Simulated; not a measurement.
**The vacancy V_C in C (Fd-3m) at charge +2**

Aim: the structure, spin and electronic states of V_C in C (Fd-3m) with charge +2. The model is a cell of 128 host atoms with 1 C taken out.

Program: an electronic-structure code. Level of theory: plane-wave PAW DFT, PBEsol; relaxation and single points of a defect supercell at fixed charge in a uniform background. Results are calculated unless marked as measured.

## Step 1: Set-up

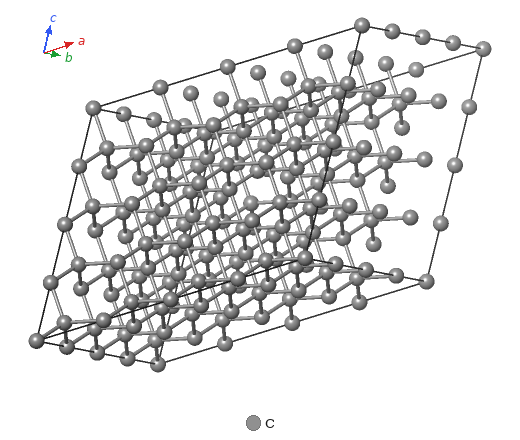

The starting structure, seen slightly off an axis (carbon grey). Bonds to atoms that aren't drawn are left out. Some periodic images of atoms are drawn too.

The cell holds 127 atoms: 127 C. Cell: a = 10.052 Å, b = 10.052 Å, c = 10.052 Å, α = 60.0°, β = 60.0°, γ = 60.0°. It derives from C (space group Fd-3m). Nearest the centre at fractional (0.500, 0.500, 0.500): C85 at 1.54 Å, C54 at 1.54 Å, C78 at 1.54 Å, C84 at 1.54 Å, C77 at 2.51 Å, C53 at 2.51 Å, C55 at 2.51 Å, C83 at 2.51 Å. The cell carries charge +2.

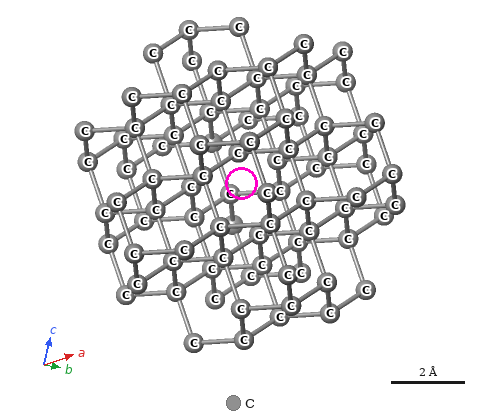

The atoms within 5 Å of the centre. A ring marks the centre wherever it is empty.

Known beforehand: the electronic dielectric constant, 5.87, and the static one, 5.87, from a response run on this crystal (DFPT, PBEsol) at that run's own cell.

The cell's shortest repeat is 10.1 Å.

## Step 2: Relaxing the atoms, PBEsol

Each atom starts 0.05 Å or so off its site in a random direction: a symmetric start keeps its symmetry, and would miss off-centre moves and Jahn–Teller distortions. Forces are taken at one point at (¼, ¼, ¼). The cell holds 2 electrons fewer than the neutral one, with a uniform background that keeps it neutral on the whole.

qp2.relax/input.yaml

```yaml
crystal:
  lattice:
    - [0.0, 1.77688093, 1.77688093]
    - [1.77688093, 0.0, 1.77688093]
    - [1.77688093, 1.77688093, 0.0]
  atoms:
    - { symbol: C, position: [0.0, 0.0, 0.0] }
    - { symbol: C, position: [0.25, 0.25, 0.25] }
  supercell: [4, 4, 4]
  defects: [{ vacancy: 84 }]
total_charge: 2
basis:
  ecutwfc: 420
  xc_grid: 2
hamiltonian:
  xc: pbesol
  pseudopotentials: { kind: paw, paw: { folder: soft_1 }, xc_functional: pbe }
kpoints:
  mp_grid: { grid: [1, 1, 1], shift: [0.25, 0.25, 0.25] }
scf:
  occupations: { method: fixed }
  max_iter: 100
output:
  forces: true
  charged_corrections: { epsilon: 5.87, static_epsilon: 5.87 }
relax:
  f_tol: 0.02
  max_steps: 80
  random_displacement: { amplitude: 0.05, seed: 2446 }
checkpoint:
  write: "../qp2.relax.run"
  compress: false
  write_wavefunctions: true
  write_every: 100000
```

Started as:

```sh
> dft run input.yaml --threads 8 --pin off --max-ram 15073MiB --backend cpu --events-out ev --progress --plain --runs-dir out
```

Numbers of over 12 decimals in the logs are rounded to 6 here.

The program printed:

```text
[... repeated set-up lines and file paths are left out, and long positions are rounded to six places ...]
Engine: dft, aarch64-unknown-linux-gnu
Pseudopotentials: kind: paw
Pseudopotential: C, paw, valence charge 4, recommended cutoff 420 eV (normal), soft_1/C.paw
Functional definition: PBEsol
  exchange = pbesol_x
  correlation = pbesol_c
Crystal: 127 atoms, lattice volume = 718.100 Å³
Basis set: ecut = 420 eV, 14163 PW (Γ), exchange–correlation on 144×144×144 points (8 copies of the dense FFT grid, shifted against one another)
Bands: 380, of which v1, the nominal top of the filled ones, is band 253 counted from 1 (252 counted from 0)
Symmetry: 1 space group operations
k-points: 1
Non-local potential: C, projectors of the file, l = 0: 2, l = 1: 2, l = 2: 1
PAW form: soft (Blöchl's): semilocal exchange-correlation on the pseudo side does not see the compensation charge
PAW frozen core: C, regenerated for the run's functional, and the local potential with it (the file was generated under x = pbe(κ = 0.804, μ = 0.219515), c = pbe(β = 0.066725))
PAW one-centre angular grid: C, 110 points (default); XC on 64 Gauss nodes
Initial density: superposition of atomic densities (chi_scale 0.1, normalization cell)
Initial wavefunctions: pseudopotential atomic-orbital guess
Functional: x = pbesol(κ = 0.804, μ = 0.123457), c = pbesol(β = 0.046)
SCF iter   1: F=—  HF=-31376.730467 eV  |F-HF|=—  |Δ(HF+E_count)|=         —  Δρ=1.41e-1  dr2=1.06e2  ethr=3.10e-3  ⟨swp⟩=5.0  Hψ=1287  notcnv=0  defer=124
preconditioner: auto → Resta (q_TF=auto, 2.574 Å⁻¹)  ε∞=4.3  [insulator: Δε(μ)=2.255 eV  Ē_g=17.081 eV  n_scr=180 (ndim 8)  ℏωp=31.2 eV  f_vac=0.000  ε∞_Penn≈4.3]
SCF iter   2: F=—  HF=-31348.493437 eV  |F-HF|=—  |Δ(HF+E_count)|=    2.82e1  Δρ=7.52e-2  dr2=2.93e1  ethr=3.10e-3  ⟨swp⟩=3.0  Hψ=647  notcnv=0  defer=124
SCF iter   3: F=—  HF=-31337.918868 eV  |F-HF|=—  |Δ(HF+E_count)|=    1.06e1  Δρ=1.78e-2  dr2=4.34e0  ethr=3.10e-3  ⟨swp⟩=3.0  Hψ=518  notcnv=0  defer=124
SCF iter   4: F=—  HF=-31337.298925 eV  |F-HF|=—  |Δ(HF+E_count)|=   6.20e-1  Δρ=5.42e-3  dr2=2.46e-1  ethr=8.58e-4  ⟨swp⟩=3.0  Hψ=441  notcnv=0  defer=124
SCF iter   5: F=—  HF=-31337.342400 eV  |F-HF|=—  |Δ(HF+E_count)|=   4.35e-2  Δρ=2.23e-3  dr2=7.48e-2  ethr=4.87e-5  ⟨swp⟩=3.0  Hψ=437  notcnv=0  defer=125
SCF iter   6: F=—  HF=-31337.338071 eV  |F-HF|=—  |Δ(HF+E_count)|=   4.33e-3  Δρ=1.02e-3  dr2=1.85e-2  ethr=1.48e-5  ⟨swp⟩=2.0  Hψ=261  notcnv=0  defer=125
SCF iter   7: F=—  HF=-31337.336458 eV  |F-HF|=—  |Δ(HF+E_count)|=   1.61e-3  Δρ=2.55e-4  dr2=9.44e-4  ethr=3.65e-6  ⟨swp⟩=2.0  Hψ=304  notcnv=0  defer=125
SCF iter   8: F=—  HF=-31337.335698 eV  |F-HF|=—  |Δ(HF+E_count)|=   7.60e-4  Δρ=4.64e-5  dr2=1.36e-5  ethr=1.87e-7  ⟨swp⟩=3.0  Hψ=613  notcnv=0  defer=123
SCF iter   9: F=-31337.335697 eV  HF=-31337.335700 eV  |F-HF|=2.86e-6  |Δ(HF+E_count)|=   1.80e-6  Δρ=1.57e-5  dr2=3.50e-6  ethr=1.98e-9  ⟨swp⟩=4.0  Hψ=919  notcnv=0
SCF 1 converged in 9 iterations: F = -31337.335697 eV  dr2 = 3.50e-6
  greatest PAW one-centre occupation: 0.655 electrons in one spin orbital (limit 2), on the C atom at site 21 (counted from 0), in its partial waves of l = 0
relax step   1: F+E_penalty+E_count = -31337.33569732 eV  Δ(F+E_penalty+E_count) = +0.000e0 eV  max|allowed force component| = 3.599e0 eV/Å  Δτ_max = 0.0000 Å  (9 SCF iters, dr2 threshold 1.00e-5 eV, accepted)
[... the SCF cycles and remarks between the steps are left out from here to the last step ...]
relax step   2: F+E_penalty+E_count = -31343.76597727 eV  Δ(F+E_penalty+E_count) = -6.430e0 eV  max|allowed force component| = 1.888e0 eV/Å  Δτ_max = 0.1416 Å  (6 SCF iters, dr2 threshold 1.00e-4 eV, accepted)
relax step   3: F+E_penalty+E_count = -31345.15362909 eV  Δ(F+E_penalty+E_count) = -1.388e0 eV  max|allowed force component| = 3.621e-1 eV/Å  Δτ_max = 0.0740 Å  (5 SCF iters, dr2 threshold 1.00e-4 eV, accepted)
relax step   4: F+E_penalty+E_count = -31345.17240514 eV  Δ(F+E_penalty+E_count) = -1.878e-2 eV  max|allowed force component| = 1.543e-1 eV/Å  Δτ_max = 0.0254 Å  (5 SCF iters, dr2 threshold 8.20e-6 eV, accepted)
relax step   5: F+E_penalty+E_count = -31345.18823571 eV  Δ(F+E_penalty+E_count) = -1.583e-2 eV  max|allowed force component| = 4.725e-2 eV/Å  Δτ_max = 0.0133 Å  (5 SCF iters, dr2 threshold 1.49e-6 eV, accepted)
SCF iter   1: F=—  HF=-31345.189563 eV  |F-HF|=—  |Δ(HF+E_count)|=         —  Δρ=2.05e-4  dr2=2.02e-4  ethr=4.06e-7  ⟨swp⟩=5.0  Hψ=731  notcnv=0  defer=124
SCF iter   2: F=—  HF=-31345.189526 eV  |F-HF|=—  |Δ(HF+E_count)|=   3.65e-5  Δρ=9.91e-5  dr2=3.47e-5  ethr=3.99e-8  ⟨swp⟩=2.0  Hψ=426  notcnv=0  defer=118
SCF iter   3: F=—  HF=-31345.188815 eV  |F-HF|=—  |Δ(HF+E_count)|=   7.12e-4  Δρ=1.96e-5  dr2=2.84e-6  ethr=6.85e-9  ⟨swp⟩=2.0  Hψ=407  notcnv=0  defer=118
SCF iter   4: F=—  HF=-31345.188814 eV  |F-HF|=—  |Δ(HF+E_count)|=   4.59e-7  Δρ=5.41e-6  dr2=1.50e-7  ethr=5.62e-10  ⟨swp⟩=2.0  Hψ=461  notcnv=0  defer=118
SCF iter   5: F=-31345.188814 eV  HF=-31345.188814 eV  |F-HF|=5.46e-9  |Δ(HF+E_count)|=   1.44e-8  Δρ=1.40e-6  dr2=1.37e-8  ethr=1.98e-11  ⟨swp⟩=4.0  Hψ=925  notcnv=0
SCF 6 converged in 5 iterations: F = -31345.188814 eV  dr2 = 1.37e-8
relax step   6: F+E_penalty+E_count = -31345.18881425 eV  Δ(F+E_penalty+E_count) = -5.785e-4 eV  max|allowed force component| = 1.136e-2 eV/Å  Δτ_max = 0.0025 Å  (5 SCF iters, accepted)
NSCF: frozen V_eff on 1 k-points
the band table was solved once a step of the walk had ended and its energy, with any forces and stress, was formed, with the checks that follow a solve (1858 applications of the Hamiltonian). They found nothing against the state; [...]
SCF converged after 5 iterations
Free energy (F): -31345.188814 eV
Harris-Foulkes:  -31345.188814 eV  (|F-HF|=5.46e-9)
Internal energy: -31345.188814 eV  (E = F + TS)
E sigma→0 (E₀):  -31345.188814 eV
Fermi energy:    12.951881 eV
--- Per-component energies (eV) ---
  E_band       = 2171.757677
  E_kinetic    = 11369.749384
  E_local      = -7211.170583  (includes V_loc(G=0)·N_el)
  E_nonlocal   = 2913.809500
  E_hartree    = 1758.068971
  E_xc         = -5997.419561
  E_vxc        = -7428.223351  (∫ρ·V_xc dr)
  E_paw        = -12199.083163  (= ΣΔE_a)
  E_vpaw       = -988.548634  (= ΣTr[D̂ρ^β])
  E_aug_tail   = 0.002564  (compensation charges beyond the density's cutoff)
  E_ewald      = -21981.825690
  E_core_change = 2.679762  (= ΣΔE_core)
  E_smearing   = -0.000000  (= −TS)
  E_closure    = -0.000000  (closes the sum)
  E_deformation_potential = 43.275787  (in the stress; not in F)
  Σ components = -31345.188814   (vs F -31345.188814, Δ=0.00e0)
--- Forces (eV/Å), atoms counted from 1 ---
  atom   1  C     -0.00018333    -0.00073004    -0.00031420
  atom   2  C     -0.00136101     0.00214797     0.00243798
  [... 50 atoms left out ...]
  atom  53  C      0.00297596    -0.00093394     0.00014376
  atom  54  C     -0.00171615     0.00004197     0.00191822
  atom  55  C     -0.00026166    -0.00691721    -0.00348519
  [... 5 atoms left out ...]
  atom  61  C     -0.00257361     0.00026338    -0.00438410
  [... 16 atoms left out ...]
  atom  78  C     -0.00358981     0.00365567     0.00152967
  atom  79  C      0.00013530    -0.00783494    -0.00047226
  [... 4 atoms left out ...]
  atom  84  C     -0.00199057     0.00160090    -0.00046366
  atom  85  C      0.00267901     0.00501703     0.00629307
  [... 6 atoms left out ...]
  atom  92  C     -0.00717042    -0.00237698    -0.00872477
  [... 15 atoms left out ...]
  atom 108  C      0.00879041    -0.00851680    -0.00342280
  [... 19 atoms left out ...]
  max |Σ_I F_I| component: 2.25e-5 eV/Å
--- Charged-cell corrections in eV (Makov–Payne, q = +2.000 e, ε = 5.870) ---
  F (periodic)     = -31345.188814  (uncorrected; the corrections below are reported, never added to it)
  E_corr1          = +1.582420  (monopole, q²α_M/2εL)
  F Makov-Payne    = -31343.606395  (F + E_corr1; no measured alignment; for a localised charge, not one spread in a band: unchecked)
  no potential alignment in this run, which stands beside a crystal: run the host's input off dft write-host-input, and read the two finished runs by dft place-levels (neither reads a slab, a wire or a sheet, whose cell leaves a vacuum)
--- Band table (eV) ---
  k-point 0: bands = ["-8.1565", "-7.2976", "-6.7670", "-6.7670", [... 372 left out ...] "24.1810", "24.2350", "24.2353", "24.3351"]
--- Relaxed structure (6 steps of the walk, 6 accepted, 0 SCFs on fresh bases) ---
  F+E_penalty+E_count = -31345.18881425 eV   max|allowed force component| = 1.136e-2 eV/Å
  atoms:
    - { symbol: C, position: [0.000231, 4.472070064049033e-5, 0.000124] }
    - { symbol: C, position: [0.062733, 0.062554, 0.062634] }
    [... 50 atoms left out ...]
    - { symbol: C, position: [0.252572, 0.499631, 0.499715] }
    - { symbol: C, position: [0.294033, 0.568842, 0.568935] }
    - { symbol: C, position: [0.252883, 0.499540, 0.748613] }
    [... 5 atoms left out ...]
    - { symbol: C, position: [0.252868, 0.748534, 0.499628] }
    [... 16 atoms left out ...]
    - { symbol: C, position: [0.569017, 0.293882, 0.568915] }
    - { symbol: C, position: [0.499742, 0.252672, 0.748618] }
    [... 4 atoms left out ...]
    - { symbol: C, position: [0.569031, 0.568842, 0.293943] }
    - { symbol: C, position: [0.569348, 0.569152, 0.569241] }
    [... 6 atoms left out ...]
    - { symbol: C, position: [0.499667, 0.748526, 0.499556] }
    [... 15 atoms left out ...]
    - { symbol: C, position: [0.748743, 0.252658, 0.499622] }
    [... 19 atoms left out ...]
```

Wall time 1.7 min (8 threads of Arm Neoverse N1, shared host); peak memory 1.9 GiB.

The steps of the relaxation:

```csv
step,energy less that of the first step (eV),largest force component (eV/Å)
1,0.0000,3.5993
2,-6.4303,1.8883
3,-7.8179,0.3621
4,-7.8367,0.1543
5,-7.8525,0.0473
6,-7.8531,0.0114
```

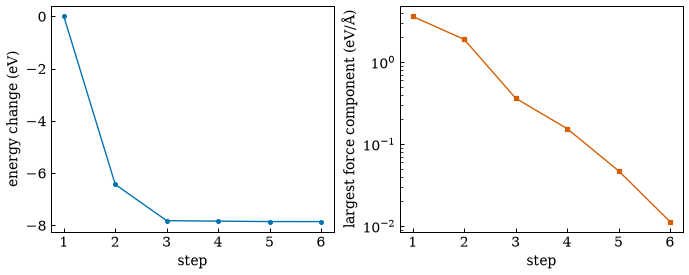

Energy and largest force along the relaxation.

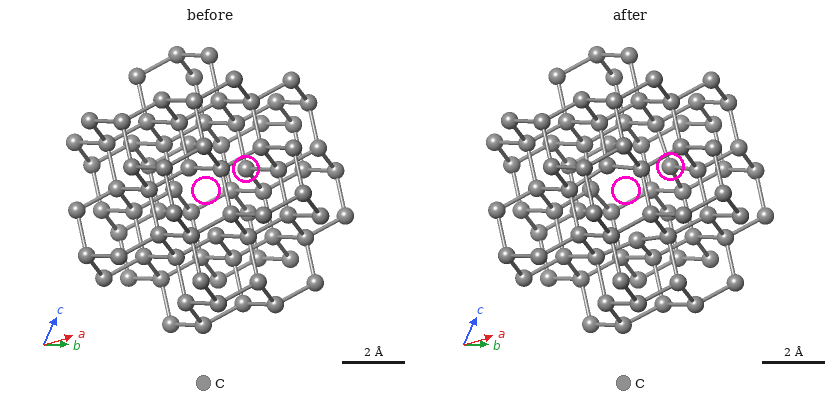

Before and after: the atoms that start within 5 Å of the centre. C85, which moves most, is ringed if it is among them. A ring with no atom in it marks the empty centre.

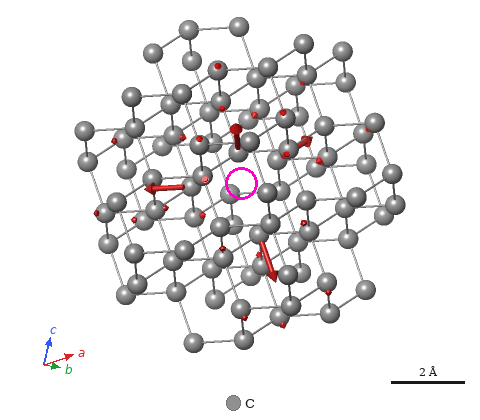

Displacements in the relaxation from the typed sites near the centre, exaggerated, the mean shift taken out; the longest in the cell stands for 0.16 Å. A ring marks the centre wherever it is empty.

The atoms that moved most (Å, from the sites as typed, ahead of the random displacement, the mean shift of all atoms taken out):

```csv
atom,dx,dy,dz,length
C85,0.094,0.094,0.094,0.162
C54,0.089,-0.088,-0.089,0.154
C84,-0.088,-0.088,0.089,0.154
C78,-0.088,0.089,-0.088,0.153
C92,-0.015,-0.008,-0.015,0.023
C86,-0.015,-0.015,-0.008,0.023
C116,-0.009,-0.015,-0.015,0.023
C55,-0.015,0.008,0.015,0.022
```

The largest force component ends at 0.0114 eV/Å, within the tolerance of 0.02 eV/Å. The energy fell by 7.85 eV, counted from the randomly displaced start.

The atoms nearest to the centre after the run:

```csv
atom,distance (Å)
C54,1.690
C84,1.691
C78,1.692
C85,1.705
C53,2.490
C83,2.491
C61,2.491
C77,2.491
C55,2.491
C90,2.492
C79,2.493
C114,2.493
C108,2.493
C92,2.494
C86,2.495
C116,2.495
```

[end of part 1 of 2]

[Logs are printed without paths, hosts, clocks, repeated set-up lines and the standing remarks that a program may print on its own settings, such as how far it seeks lower states.]

[Hosts, paths, dates, database ids (printed as entryN), source tags and the programs' standing remarks are cut or masked in the printed files.]

[A defect's name tells the site on which it was built; relaxed atoms can leave that site.]

[For some hosts the program warned that the k-mesh of the response run may be too coarse for force constants and the static dielectric constant; such warnings are not shown here.]
